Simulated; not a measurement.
## CoPd3: exchange against strain, a fit and a prediction

How does one exchange coupling of CoPd3 follow strain? One row of the series is withheld as a test of the fit.

Main program and level: unnamed code; PBEsol; plane-wave spin-polarised DFT, collinear, PAW, exchange couplings from one run's states; PAW set soft_1.

## 1. Set-up

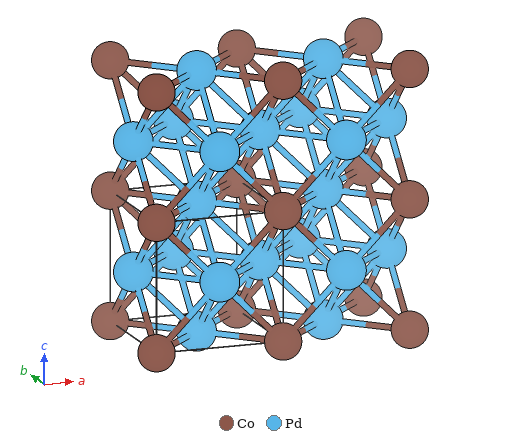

The cell as given, slightly off an axis (cobalt brown, palladium blue). 2×1×2 cells are drawn. Some periodic images of atoms are drawn too.

## 2. The reference run

Input file input.yaml:

```yaml
crystal:
  lattice:
    - [3.85037485, 0.0, 0.0]
    - [0.0, 3.85037485, 0.0]
    - [0.0, 0.0, 3.85037485]
  atoms:
    - { symbol: Co, position: [0.0, 0.0, 0.0], spin: 2.1 }
    - { symbol: Pd, position: [0.0, 0.5, 0.5] }
    - { symbol: Pd, position: [0.5, 0.0, 0.5] }
    - { symbol: Pd, position: [0.5, 0.5, 0.0] }
magnetization:
  spin_polarized: true
kpoints:
  mp_grid: { grid: [10, 10, 10] }
  band_path:
    path:
      - [0.0, 0.0, 0.0]
      - [0.0, 0.5, 0.0]
      - [0.5, 0.5, 0.0]
      - [0.0, 0.0, 0.0]
      - [0.5, 0.5, 0.5]
      - [0.0, 0.5, 0.0]
      - [0.5, 0.5, 0.5]
    npoints: 11
hamiltonian:
  xc: pbesol
  pseudopotentials: { kind: paw, paw: { folder: soft_1 }, xc_functional: pbe }
scf:
  occupations: { method: fermi_dirac, width: 0.1 }
  lower_state_search: "off"
output:
  write_bands: true
  eigenstates:
    nscf_kmesh: { grid: [10, 10, 10] }
    top_band: c72
    exchange_couplings: { magnetic: [{ species: Co }] }
checkpoint:
  read: ground.run
```

Launch:

```sh
$ dft run input.yaml --threads 4 --pin off --max-ram 8192MiB --backend cpu --events-out ev --progress --plain --runs-dir out
```

Numbers of over 12 decimals in the logs are rounded to 6 here.

The program printed:

```text
[...]
k-point 0 ↑: bands = [... 32 lower, 17.9848, 18.4315, 18.7794, 18.7794, 18.7794, 21.4118, 21.4118, 21.4118, ... 4 higher]
  k-point 1 ↑: bands = [... 32 lower, 17.9571, 18.3547, 18.5116, 18.5116, 18.7796, 20.8419, 21.8658, 21.8658, ... 4 higher]
  k-point 2 ↑: bands = [... 32 lower, 17.9220, 18.0624, 18.0624, 18.1552, 18.7802, 19.5962, 22.8686, 22.8686, ... 4 higher]
  k-point 55 ↓: bands = [... 32 lower, 19.0102, 19.0102, 19.1917, 19.1917, 19.1917, 19.2016, 19.2016, 19.4977, ... 4 higher]
[key lines of the parts left out:]
SCF converged after 2 iterations
Magnetization: 2.9939 μB (36.9970 up, 34.0030 down)
Free energy (F): -25812.924804 eV
Fermi energy:    18.724529 eV
```

The job ended after 4.3 min (4 threads of Arm Neoverse V1, shared host; peak memory 2.3 GiB).

The state is ferromagnetic, the couplings are taken by the formula for constrained moments, and E = −Σ J_ij e_i·e_j over ordered pairs of unit vectors. The series follows the Co–Co pairs at 3.85 Å that are the strongest in this run. The other runs scale the cell and the atoms with it by 1 + ε, without relaxing, and converge the same order anew.

## 3. The series

| strain ε (%) | J (meV) | mean-field temperature (K) | largest moment (μB) | cheapest rotation on the mesh | gap |
| --- | --- | --- | --- | --- | --- |
| -4 | 3.523 | 464 | 1.92 | not negative | none |
| -2 | 3.32 | 438 | 2.02 | not negative | none |
| -1 | 3.258 | 427 | 2.06 | not negative | none |
| 0 | 3.208 | 416 | 2.09 | not negative | none |
| +1 | 3.165 | 404 | 2.13 | not negative | none |
| +2 | ? | ? | ? | ? | ? |
| +4 | 3.02 | 361 | 2.21 | not negative | none |

The cheapest rotation is the lowest energy of a small turn of the moments; a negative one marks a state that is not the lowest by its couplings. Wanted: J at strain ε = +2 %.

## 4. The fit

J is a net of several terms, and no law is assured; as a first guess try a power of the distance, |J| ∝ d^(−n), a straight line of ln|J| against ln(1 + ε): ln|J| = a + b ln(1 + ε), with n = −b.

| x = ln(1 + ε) | y = ln\|J\| | x − x̄ | y − ȳ | fit |
| --- | --- | --- | --- | --- |
| -0.04082 | 1.259 | -0.0372 | 0.0821 | 1.246 |
| -0.02020 | 1.200 | -0.0166 | 0.0227 | 1.208 |
| -0.01005 | 1.181 | -0.00640 | 0.00387 | 1.189 |
| 0 | 1.166 | 0.00365 | -0.0116 | 1.170 |
| 0.009950 | 1.152 | 0.0136 | -0.0251 | 1.152 |
| 0.03922 | 1.105 | 0.0429 | -0.0720 | 1.098 |

With x̄ = -0.003651 and ȳ = 1.177, least squares gives b = Σ(x − x̄)(y − ȳ)/Σ(x − x̄)² = -1.854 and a = ȳ − b x̄ = 1.170. At x = 0.01980 the line gives y = 1.134, so J = 3.11 meV.

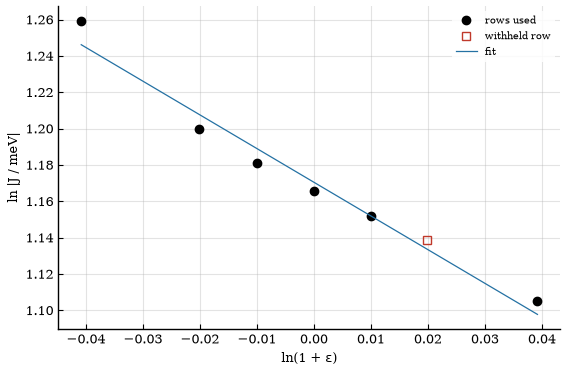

The straight-line fit, with the withheld run beside it.

## 5. Summary of results

```yaml
j_predicted_by_the_fit: 3.11 meV
j_of_the_withheld_run: 3.12 meV
mean_field_temperature_of_the_withheld_run: 391 K
largest_moment_of_the_withheld_run: 2.16 μB
its_cheapest_rotation_and_gap: not negative, none
```

**Reading.** The fit predicts 3.11 meV, and the withheld run gave 3.12 meV: a miss of under 1 %. The line holds the rows used within 2 % of J. The mean exponent is n = 1.9; between neighbouring rows it runs from 1.4 to 2.9.

**Limits.** Computed site moments are counted inside spheres whose size follows the cell. Atoms were strained with the cell and not relaxed. Temperatures are mean-field values for classical spins, which lie above the model's own transition. Against total energies, these couplings put the other orders at 56 meV («antiferro q=(0,0,1/2) +−», self-consistent 39), 53 meV («antiferro q=(0,1/2,1/2) +−», self-consistent 51) and 68 meV («antiferro q=(1/2,1/2,1/2) +−», self-consistent 77) a magnetic atom above «ferro +» (free energies at a smearing of 0.1 eV; pairs out to 10.9 Å, the last 1 Å of which moves the sums by up to 1.0e-4 meV; q in fractions of the reciprocal vectors of the smallest cell). The cell is a computed entry of a database, at its computed volume; whether it is the phase that this substance takes at low temperature was not checked, so the results belong to this structure alone. Left out of this account: 1 Monte Carlo run that failed a check (kept pairs that miss the full mean field or do not join the spins in all directions, a cold end out of equilibrium, or a doubtful anisotropy). The self-consistent state leaves out spin–orbit coupling, though moments sit on 4d or 5d atoms. The program's own search for lower states was off in the run that this rests on.

[Logs and program files are shortened in this print: banners, set-up blocks, solver, clock and traceback lines can be left out without a mark of their own.]

[Logs are printed without paths, hosts, clocks, repeated set-up lines and the standing remarks that a program may print on its own settings, such as how far it seeks lower states.]

[Hosts, paths, dates, database ids (printed as entryN), source tags and the programs' standing remarks are cut or masked in the printed files.]

[Where a cell is said to come from a database of computed structures, the database is the Materials Project.]
